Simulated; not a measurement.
# TeO₃: crystal structure

TeO₃, monoclinic, space group C2/m (No. 12), with a = 5.177 Å, b = 8.964 Å, c = 5.182 Å and β = 108.7°. This is the relaxed structure, by r²SCAN.

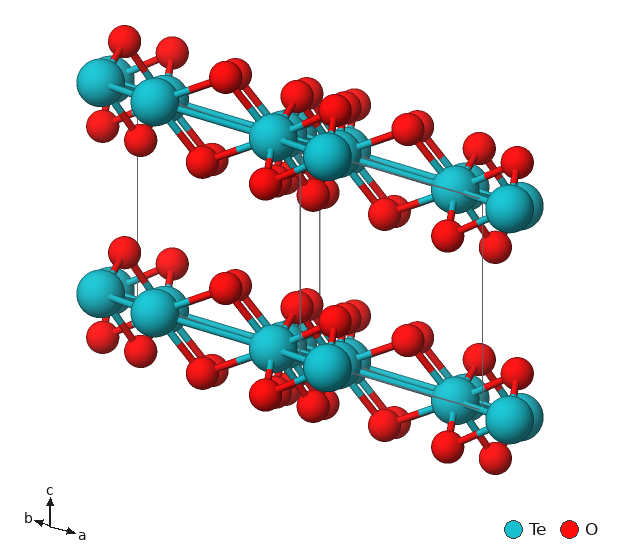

Atoms beyond the cell are drawn where they complete the neighbours of those inside.

## Exercises

1. How many O or Te atoms surround each Te, and how far away?
2. And seen from O: to which atoms is it bound?

## Answers

1. Six O and three Te, six at 1.95 Å and three at 2.98–2.99 Å.
2. To two Te.

The structure is taken as given: this run doesn't tell whether it is the form that the compound takes at room conditions.

Cost of the run (cell relaxation, r2SCAN, TeO3, 8 atoms, k-mesh 6×6×6, cutoff 500 eV): 3.1 min of wall time on 1 thread of Arm Neoverse V1, shared host.
